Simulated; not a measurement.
# Geometry relaxation, with input and output: Al₂GaP (part 1 of 3)

Al₂GaP (interface cell, 12 atoms in the cell), computed with DFT PBE, scalar-relativistic, plane waves, PAW, no spin polarisation.

The structure derives from a Materials Project entry. It belongs to a series of runs on one base structure; here: film shifted by (0.5, 0.5) in the plane.

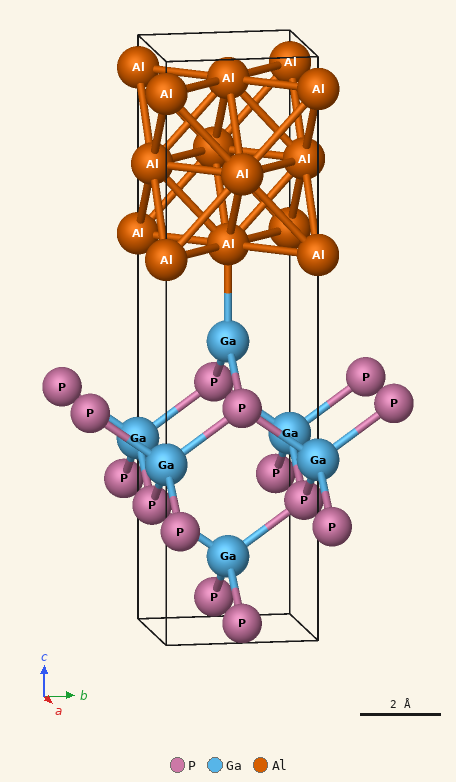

*The input geometry (ball-and-stick view of the cell of the calculation, seen slightly off an axis; bonded neighbours outside the cell are drawn too).*

**Summary**

```tsv
quantity	value
outcome	converged
electrons treated	72
free energy	−16841.7564 eV
Fermi energy	7.004 eV
gap on the k-point mesh	none (metallic)
final volume	236.99 Å³
largest force (length of the vector) at the end	0.006 eV/Å
hardware	4 threads of Intel Xeon @ 2.50GHz (Skylake/Cascade Lake), 32 GiB of memory available, shared host
wall time	2.9 min (CPU time 11 min)
peak memory	0.88 GiB
```

**The input**
```yaml
crystal:
  lattice:
    - [3.8927055297, 0.0, 0.0]
    - [0.0, 3.8927055297, 0.0]
    - [0.0, 0.0, 14.9462485729]
  atoms:
    - { symbol: P, position: [0.0, 0.5, 0.0334532105] }
    - { symbol: Ga, position: [-0.5, -0.5, 0.1255351287] }
    - { symbol: P, position: [-0.5, 0.0, 0.2176170469] }
    - { symbol: Ga, position: [-1.0, -1.0, 0.3096989651] }
    - { symbol: P, position: [-1.0, -0.5, 0.4017808834] }
    - { symbol: Ga, position: [-1.5, -1.5, 0.4938628016] }
    - { symbol: Al, position: [-1.0, -1.0, 0.6604597899] }
    - { symbol: Al, position: [-0.5, -0.5, 0.6604597899] }
    - { symbol: Al, position: [-1.4961481857, -1.0, 0.8027982623] }
    - { symbol: Al, position: [-0.9961481856, -0.5, 0.8027982623] }
    - { symbol: Al, position: [-1.9922963713, -1.0, 0.9451367347] }
    - { symbol: Al, position: [-1.4922963713, -0.5, 0.9451367347] }
basis:
  ecutwfc: 420
kpoints:
  mp_grid: { grid: [9, 9, 2] }
hamiltonian:
  xc: pbe
scf:
  occupations: { method: gaussian, width: 0.1 }
output:
  forces: true
  stress: true
  eigenvalues: true
  populations: true
  write_density: true
  write_potential: true
  elf: true
  volumetric_format: npy
relax:
  adjacent_minimum: "off"
  f_tol: 0.02
  max_steps: 70
  cell: { fix: [a, b, gamma, alpha, beta], stress_tol: 0.15 }
```

Launched with:
```bash
dft run input.yaml --threads 4 --pin off --max-ram 8192MiB --backend cpu --events-out ev --progress --plain --runs-dir out
```

**The program's output**
```
Engine: dft, x86_64-unknown-linux-gnu
Pseudopotentials: kind: paw
Pseudopotential: P, paw, valence charge 5, recommended cutoff 420 eV (normal), P.paw
Pseudopotential: Ga, paw, valence charge 13, recommended cutoff 420 eV (normal), Ga.paw
Pseudopotential: Al, paw, valence charge 3, recommended cutoff 420 eV (normal), Al.paw
Functional definition: PBE
  parameter kappa = 0.804
  parameter beta = 0.06672455060314922
  exchange = pbe_x(kappa = kappa, mu = beta*pi^2/3)
  correlation = pbe_c(beta = beta)
Crystal: 12 atoms, lattice volume = 226.483 Å³
Basis set: ecut = 420 eV, 4457 PW (Γ), exchange–correlation on 54×54×200 points (8 copies of the dense FFT grid, shifted against one another)
Bands: 48, of which v1, the nominal top of the filled ones, is band 36 counted from 1 (35 counted from 0)
Symmetry: 2 space group operations
Space group: Pm (ITA 6), of the structure as read, at distance tolerance 6.1e-5 Å
k-points: 50 of 162 (time reversal used)
Non-local potential: P, projectors of the file, l = 0: 2, l = 1: 2, l = 2: 2
Non-local potential: Ga, projectors of the file, l = 0: 2, l = 1: 2, l = 2: 3, l = 3: 1
Non-local potential: Al, projectors of the file, l = 0: 2, l = 1: 2, l = 2: 1
PAW form: soft (Blöchl's): semilocal exchange-correlation on the pseudo side does not see the compensation charge
PAW one-centre angular grid: P, 110 points (default); XC on 64 Gauss nodes
PAW one-centre angular grid: Ga, 590 points (default); XC on 64 Gauss nodes
PAW one-centre angular grid: Al, 110 points (default); XC on 64 Gauss nodes
Initial density: superposition of atomic densities (neutral atoms: chi_scale 0, normalization atom), corrected by the library's trained network
Initial wavefunctions: pseudopotential atomic-orbital guess
Functional: x = pbe(κ = 0.804, μ = 0.2195149727645171), c = pbe(β = 0.06672455060314922)
SCF iter   1: F=—  HF=-16840.840129 eV  |F-HF|=—  |Δ(HF+E_count)|=         —  Δρ=2.66e-3  dr2=9.61e-2  ethr=1.77e-3  ⟨swp⟩=9.3  Hψ=12662  notcnv=0  defer=13
preconditioner: auto → Kerker (q_TF=auto, 2.254 Å⁻¹)  [metal: Δε(μ)=0.029 eV  Ē_g=11.795 eV  σ=0.100 eV  W_gap=0.16  n_scr=38 (ndim 8)  ℏωp=20.9 eV  f_vac=0.000  D(μ)=4.25/eV (n_scr^D=28)]
SCF iter   2: F=—  HF=-16840.830872 eV  |F-HF|=—  |Δ(HF+E_count)|=   9.26e-3  Δρ=1.82e-3  dr2=5.14e-2  ethr=1.33e-4  ⟨swp⟩=1.9  Hψ=3193  notcnv=0  defer=25
SCF iter   3: F=—  HF=-16840.830253 eV  |F-HF|=—  |Δ(HF+E_count)|=   6.19e-4  Δρ=1.28e-3  dr2=6.48e-3  ethr=7.14e-5  ⟨swp⟩=2.0  Hψ=3632  notcnv=0  defer=25
SCF iter   4: F=—  HF=-16840.827057 eV  |F-HF|=—  |Δ(HF+E_count)|=   3.20e-3  Δρ=3.11e-4  dr2=1.29e-3  ethr=9.00e-6  ⟨swp⟩=2.2  Hψ=3863  notcnv=0  defer=25
SCF iter   5: F=—  HF=-16840.826999 eV  |F-HF|=—  |Δ(HF+E_count)|=   5.85e-5  Δρ=1.89e-4  dr2=4.31e-4  ethr=1.78e-6  ⟨swp⟩=1.2  Hψ=2159  notcnv=0  defer=25
SCF iter   6: F=—  HF=-16840.826974 eV  |F-HF|=—  |Δ(HF+E_count)|=   2.44e-5  Δρ=6.47e-5  dr2=2.86e-5  ethr=5.99e-7  ⟨swp⟩=2.2  Hψ=2971  notcnv=0  defer=25
SCF iter   7: F=—  HF=-16840.826956 eV  |F-HF|=—  |Δ(HF+E_count)|=   1.86e-5  Δρ=5.04e-5  dr2=1.35e-5  ethr=3.98e-8  ⟨swp⟩=2.0  Hψ=4072  notcnv=0  defer=28
SCF iter   8: F=—  HF=-16840.826953 eV  |F-HF|=—  |Δ(HF+E_count)|=   3.10e-6  Δρ=2.21e-5  dr2=3.06e-6  ethr=1.87e-8  ⟨swp⟩=2.0  Hψ=3146  notcnv=0  defer=28
SCF iter   9: F=—  HF=-16840.826953 eV  |F-HF|=—  |Δ(HF+E_count)|=   1.98e-7  Δρ=5.26e-6  dr2=1.46e-7  ethr=4.25e-9  ⟨swp⟩=2.0  Hψ=3929  notcnv=0  defer=28
SCF iter  10: F=-16840.826953 eV  HF=-16840.826953 eV  |F-HF|=2.44e-8  |Δ(HF+E_count)|=   6.96e-8  Δρ=1.85e-6  dr2=4.21e-8  ethr=1.39e-10  ⟨swp⟩=18.0  Hψ=18753  notcnv=0
SCF 1 converged in 10 iterations: F = -16840.826953 eV  dr2 = 4.21e-8
  greatest PAW one-centre occupation: 0.995 electrons in one spin orbital (limit 2), on the Ga atom at site 5 (counted from 0), in its partial waves of l = 2
relax step   1: F+E_penalty+E_count = -16840.82695289 eV  Δ(F+E_penalty+E_count) = +0.000e0 eV  max|allowed force component| = 2.176e0 eV/Å  Δτ_max = 0.0000 Å  P = +4.518 GPa  Ω = 226.483 Å³  fix = [a, b, alpha, beta, gamma]  reactions: a +6.207, b +2.244 GPa; beta -0.071 GPa/rad  (10 SCF iters, dr2 threshold 1.00e-7 eV, accepted)
Crystal: 12 atoms, lattice volume = 230.201 Å³
Basis set: ecut = 420 eV, 4547 PW (Γ), exchange–correlation on 54×54×200 points (8 copies of the dense FFT grid, shifted against one another)
Initial density: handed on by an earlier stage of this run
Initial wavefunctions: those handed on with the density
iter 1 solved again at ethr=1.21e-3 eV; its pass at ethr=3.10e-3 eV (dr2=8.70e-1 eV) is discarded
SCF iter   1: F=—  HF=-16841.479815 eV  |F-HF|=—  |Δ(HF+E_count)|=         —  Δρ=7.70e-3  dr2=8.48e-1  ethr=1.21e-3  ⟨swp⟩=1.5  Hψ=13998  notcnv=0
preconditioner: auto → Kerker (q_TF=auto, 2.248 Å⁻¹)  [metal: Δε(μ)=0.052 eV  Ē_g=11.761 eV  σ=0.100 eV  W_gap=0.29  n_scr=38 (ndim 8)  ℏωp=20.8 eV  f_vac=0.000  D(μ)=3.25/eV (n_scr^D=6)]
SCF iter   2: F=—  HF=-16841.436262 eV  |F-HF|=—  |Δ(HF+E_count)|=   4.36e-2  Δρ=4.14e-3  dr2=2.53e-1  ethr=1.18e-3  ⟨swp⟩=1.3  Hψ=2429  notcnv=0
SCF iter   3: F=—  HF=-16841.419204 eV  |F-HF|=—  |Δ(HF+E_count)|=   1.71e-2  Δρ=6.79e-4  dr2=7.00e-3  ethr=3.51e-4  ⟨swp⟩=1.9  Hψ=2702  notcnv=0  defer=12
SCF iter   4: F=—  HF=-16841.419453 eV  |F-HF|=—  |Δ(HF+E_count)|=   2.49e-4  Δρ=5.66e-4  dr2=1.83e-3  ethr=9.72e-6  ⟨swp⟩=2.0  Hψ=4316  notcnv=0  defer=12
SCF iter   5: F=—  HF=-16841.418823 eV  |F-HF|=—  |Δ(HF+E_count)|=   6.30e-4  Δρ=1.82e-4  dr2=1.10e-3  ethr=2.54e-6  ⟨swp⟩=2.0  Hψ=3082  notcnv=0  defer=12
SCF iter   6: F=—  HF=-16841.418790 eV  |F-HF|=—  |Δ(HF+E_count)|=   3.32e-5  Δρ=7.22e-5  dr2=1.55e-4  ethr=1.53e-6  ⟨swp⟩=1.3  Hψ=2227  notcnv=0  defer=12
SCF iter   7: F=—  HF=-16841.418782 eV  |F-HF|=—  |Δ(HF+E_count)|=   7.11e-6  Δρ=2.56e-5  dr2=9.35e-6  ethr=2.15e-7  ⟨swp⟩=1.8  Hψ=2389  notcnv=0  defer=12
SCF iter   8: F=-16841.418782 eV  HF=-16841.418783 eV  |F-HF|=1.40e-6  |Δ(HF+E_count)|=   7.23e-7  Δρ=1.40e-5  dr2=1.01e-6  ethr=1.67e-9  ⟨swp⟩=16.9  Hψ=21624  notcnv=0
SCF 2 converged in 8 iterations: F = -16841.418782 eV  dr2 = 1.01e-6
relax step   2: F+E_penalty+E_count = -16841.41878172 eV  Δ(F+E_penalty+E_count) = -5.918e-1 eV  max|allowed force component| = 1.324e0 eV/Å  Δτ_max = 0.1379 Å  P = +2.428 GPa  Ω = 230.201 Å³  energy of the carried Pulay correction = -1.130e-3 eV  fix = [a, b, alpha, beta, gamma]  reactions: a +2.900, b +1.312 GPa; beta -0.018 GPa/rad  (8 SCF iters, dr2 threshold 1.20e-6 eV, accepted)
Crystal: 12 atoms, lattice volume = 241.525 Å³
Basis set: ecut = 420 eV, 4789 PW (Γ), exchange–correlation on 54×54×200 points (8 copies of the dense FFT grid, shifted against one another)
iter 1 solved again at ethr=1.17e-3 eV; its pass at ethr=3.10e-3 eV (dr2=8.42e-1 eV) is discarded
SCF iter   1: F=—  HF=-16841.651834 eV  |F-HF|=—  |Δ(HF+E_count)|=         —  Δρ=9.16e-3  dr2=8.53e-1  ethr=1.17e-3  ⟨swp⟩=1.5  Hψ=15531  notcnv=0
preconditioner: auto → Kerker (q_TF=auto, 2.230 Å⁻¹)  [metal: Δε(μ)=0.004 eV  Ē_g=11.671 eV  σ=0.100 eV  W_gap=0.02  n_scr=38 (ndim 8)  ℏωp=20.3 eV  f_vac=0.000  D(μ)=3.26/eV (n_scr^D=6)]
SCF iter   2: F=—  HF=-16841.605980 eV  |F-HF|=—  |Δ(HF+E_count)|=   4.59e-2  Δρ=5.28e-3  dr2=4.12e-1  ethr=1.17e-3  ⟨swp⟩=1.2  Hψ=2421  notcnv=0
SCF iter   3: F=—  HF=-16841.577554 eV  |F-HF|=—  |Δ(HF+E_count)|=   2.84e-2  Δρ=1.65e-3  dr2=3.96e-2  ethr=5.72e-4  ⟨swp⟩=2.7  Hψ=3083  notcnv=0
SCF iter   4: F=—  HF=-16841.573266 eV  |F-HF|=—  |Δ(HF+E_count)|=   4.29e-3  Δρ=1.09e-3  dr2=1.66e-2  ethr=5.49e-5  ⟨swp⟩=2.0  Hψ=3282  notcnv=0
SCF iter   5: F=—  HF=-16841.571633 eV  |F-HF|=—  |Δ(HF+E_count)|=   1.63e-3  Δρ=3.65e-4  dr2=2.26e-3  ethr=2.30e-5  ⟨swp⟩=1.5  Hψ=2928  notcnv=0
SCF iter   6: F=—  HF=-16841.571561 eV  |F-HF|=—  |Δ(HF+E_count)|=   7.29e-5  Δρ=1.50e-4  dr2=1.64e-4  ethr=3.14e-6  ⟨swp⟩=1.7  Hψ=3213  notcnv=0
SCF iter   7: F=—  HF=-16841.571624 eV  |F-HF|=—  |Δ(HF+E_count)|=   6.34e-5  Δρ=1.35e-4  dr2=4.68e-5  ethr=2.28e-7  ⟨swp⟩=2.0  Hψ=4073  notcnv=0
SCF iter   8: F=—  HF=-16841.571594 eV  |F-HF|=—  |Δ(HF+E_count)|=   3.01e-5  Δρ=3.83e-5  dr2=8.40e-6  ethr=6.50e-8  ⟨swp⟩=2.2  Hψ=4039  notcnv=0
SCF iter   9: F=—  HF=-16841.571596 eV  |F-HF|=—  |Δ(HF+E_count)|=   2.64e-6  Δρ=1.29e-5  dr2=1.57e-6  ethr=1.17e-8  ⟨swp⟩=2.0  Hψ=3876  notcnv=0
SCF iter  10: F=-16841.571597 eV  HF=-16841.571597 eV  |F-HF|=2.99e-8  |Δ(HF+E_count)|=   3.20e-7  Δρ=4.06e-6  dr2=1.59e-7  ethr=1.67e-9  ⟨swp⟩=16.7  Hψ=20113  notcnv=0
SCF 3 converged in 10 iterations: F = -16841.571597 eV  dr2 = 1.59e-7
relax step   3: F+E_penalty+E_count = -16841.57159663 eV  Δ(F+E_penalty+E_count) = -1.528e-1 eV  max|allowed force component| = 7.579e-1 eV/Å  Δτ_max = 0.1881 Å  P = -0.441 GPa  Ω = 241.525 Å³  energy of the carried Pulay correction = -4.460e-3 eV  fix = [a, b, alpha, beta, gamma]  reactions: a +0.329, b +0.128 GPa; beta +0.015 GPa/rad  (10 SCF iters, dr2 threshold 1.20e-6 eV, accepted)
Crystal: 12 atoms, lattice volume = 237.439 Å³
Basis set: ecut = 420 eV, 4677 PW (Γ), exchange–correlation on 54×54×200 points (8 copies of the dense FFT grid, shifted against one another)
iter 1 solved again at ethr=6.66e-4 eV; its pass at ethr=3.10e-3 eV (dr2=4.80e-1 eV) is discarded
SCF iter   1: F=—  HF=-16841.770777 eV  |F-HF|=—  |Δ(HF+E_count)|=         —  Δρ=7.76e-3  dr2=4.88e-1  ethr=6.66e-4  ⟨swp⟩=1.6  Hψ=14834  notcnv=0
preconditioner: auto → Kerker (q_TF=auto, 2.236 Å⁻¹)  [metal: Δε(μ)=0.022 eV  Ē_g=11.612 eV  σ=0.100 eV  W_gap=0.12  n_scr=38 (ndim 8)  ℏωp=20.4 eV  f_vac=0.000  D(μ)=3.15/eV (n_scr^D=6)]
SCF iter   2: F=—  HF=-16841.749386 eV  |F-HF|=—  |Δ(HF+E_count)|=   2.14e-2  Δρ=4.31e-3  dr2=1.83e-1  ethr=6.66e-4  ⟨swp⟩=1.1  Hψ=2419  notcnv=0
SCF iter   3: F=—  HF=-16841.738055 eV  |F-HF|=—  |Δ(HF+E_count)|=   1.13e-2  Δρ=5.36e-4  dr2=6.32e-3  ethr=2.54e-4  ⟨swp⟩=1.7  Hψ=2468  notcnv=0
SCF iter   4: F=—  HF=-16841.738151 eV  |F-HF|=—  |Δ(HF+E_count)|=   9.54e-5  Δρ=4.15e-4  dr2=1.61e-3  ethr=8.78e-6  ⟨swp⟩=2.1  Hψ=3699  notcnv=0
SCF iter   5: F=—  HF=-16841.737853 eV  |F-HF|=—  |Δ(HF+E_count)|=   2.98e-4  Δρ=1.88e-4  dr2=7.99e-4  ethr=2.23e-6  ⟨swp⟩=2.0  Hψ=3258  notcnv=0
SCF iter   6: F=—  HF=-16841.737702 eV  |F-HF|=—  |Δ(HF+E_count)|=   1.50e-4  Δρ=6.48e-5  dr2=1.42e-4  ethr=1.11e-6  ⟨swp⟩=1.1  Hψ=2420  notcnv=0
SCF iter   7: F=—  HF=-16841.737696 eV  |F-HF|=—  |Δ(HF+E_count)|=   6.09e-6  Δρ=3.99e-5  dr2=1.07e-5  ethr=1.97e-7  ⟨swp⟩=2.2  Hψ=4188  notcnv=0
SCF iter   8: F=—  HF=-16841.737695 eV  |F-HF|=—  |Δ(HF+E_count)|=   1.19e-6  Δρ=2.38e-5  dr2=2.47e-6  ethr=1.48e-8  ⟨swp⟩=2.4  Hψ=3792  notcnv=0
SCF iter   9: F=-16841.737695 eV  HF=-16841.737695 eV  |F-HF|=9.05e-8  |Δ(HF+E_count)|=   2.79e-7  Δρ=7.73e-6  dr2=3.05e-7  ethr=1.67e-9  ⟨swp⟩=15.2  Hψ=22494  notcnv=0
SCF 4 converged in 9 iterations: F = -16841.737695 eV  dr2 = 3.05e-7
relax step   4: F+E_penalty+E_count = -16841.73769476 eV  Δ(F+E_penalty+E_count) = -1.661e-1 eV  max|allowed force component| = 2.019e-1 eV/Å  Δτ_max = 0.1360 Å  P = -0.068 GPa  Ω = 237.439 Å³  energy of the carried Pulay correction = -3.277e-3 eV  fix = [a, b, alpha, beta, gamma]  reactions: a +0.084, b +0.205 GPa; beta -0.007 GPa/rad  (9 SCF iters, dr2 threshold 1.20e-6 eV, accepted)
Crystal: 12 atoms, lattice volume = 237.152 Å³
Basis set: ecut = 420 eV, 4661 PW (Γ), exchange–correlation on 54×54×200 points (8 copies of the dense FFT grid, shifted against one another)
iter 1 solved again at ethr=6.63e-5 eV; its pass at ethr=3.10e-3 eV (dr2=4.77e-2 eV) is discarded
SCF iter   1: F=—  HF=-16841.750934 eV  |F-HF|=—  |Δ(HF+E_count)|=         —  Δρ=2.22e-3  dr2=5.74e-2  ethr=6.63e-5  ⟨swp⟩=1.6  Hψ=11928  notcnv=0
eigensolver tolerance schedule calibrated: the retry pair's looser diagonalisation under-reported the residual by θ = 0.17 (0.10/decade); ethr = c·dr2/N_el runs at the constant in force after the calibration composes with the one it found (an armed cap, an earlier calibration), c = 9.9e-2
preconditioner: auto → Kerker (q_TF=auto, 2.237 Å⁻¹)  [metal: Δε(μ)=0.024 eV  Ē_g=11.636 eV  σ=0.100 eV  W_gap=0.13  n_scr=38 (ndim 8)  ℏωp=20.5 eV  f_vac=0.000  D(μ)=2.82/eV (n_scr^D=6)]
SCF iter   2: F=—  HF=-16841.747287 eV  |F-HF|=—  |Δ(HF+E_count)|=   3.65e-3  Δρ=1.32e-3  dr2=2.58e-2  ethr=6.63e-5  ⟨swp⟩=1.1  Hψ=2405  notcnv=0
SCF iter   3: F=—  HF=-16841.744951 eV  |F-HF|=—  |Δ(HF+E_count)|=   2.34e-3  Δρ=1.93e-4  dr2=7.49e-4  ethr=3.54e-5  ⟨swp⟩=2.0  Hψ=2622  notcnv=0
SCF iter   4: F=—  HF=-16841.744955 eV  |F-HF|=—  |Δ(HF+E_count)|=   4.12e-6  Δρ=1.61e-4  dr2=2.27e-4  ethr=1.03e-6  ⟨swp⟩=2.0  Hψ=3474  notcnv=0
SCF iter   5: F=—  HF=-16841.744906 eV  |F-HF|=—  |Δ(HF+E_count)|=   4.90e-5  Δρ=6.19e-5  dr2=8.38e-5  ethr=3.12e-7  ⟨swp⟩=2.0  Hψ=3074  notcnv=0
SCF iter   6: F=—  HF=-16841.744898 eV  |F-HF|=—  |Δ(HF+E_count)|=   7.73e-6  Δρ=2.38e-5  dr2=8.52e-6  ethr=1.15e-7  ⟨swp⟩=1.2  Hψ=2517  notcnv=0
SCF iter   7: F=—  HF=-16841.744898 eV  |F-HF|=—  |Δ(HF+E_count)|=   1.36e-7  Δρ=1.25e-5  dr2=1.54e-6  ethr=1.17e-8  ⟨swp⟩=2.2  Hψ=4146  notcnv=0
SCF iter   8: F=-16841.744897 eV  HF=-16841.744898 eV  |F-HF|=1.00e-6  |Δ(HF+E_count)|=   8.65e-8  Δρ=1.16e-5  dr2=6.04e-7  ethr=1.65e-9  ⟨swp⟩=14.7  Hψ=22693  notcnv=0
SCF 5 converged in 8 iterations: F = -16841.744897 eV  dr2 = 6.04e-7
relax step   5: F+E_penalty+E_count = -16841.74489713 eV  Δ(F+E_penalty+E_count) = -7.202e-3 eV  max|allowed force component| = 1.224e-1 eV/Å  Δτ_max = 0.0815 Å  P = +0.386 GPa  Ω = 237.152 Å³  energy of the carried Pulay correction = -3.193e-3 eV  fix = [a, b, alpha, beta, gamma]  reactions: a +0.253, b +0.578 GPa; beta -0.039 GPa/rad  (8 SCF iters, dr2 threshold 1.20e-6 eV, accepted)
Crystal: 12 atoms, lattice volume = 237.394 Å³
iter 1 solved again at ethr=4.97e-5 eV; its pass at ethr=3.10e-3 eV (dr2=3.58e-2 eV) is discarded
```
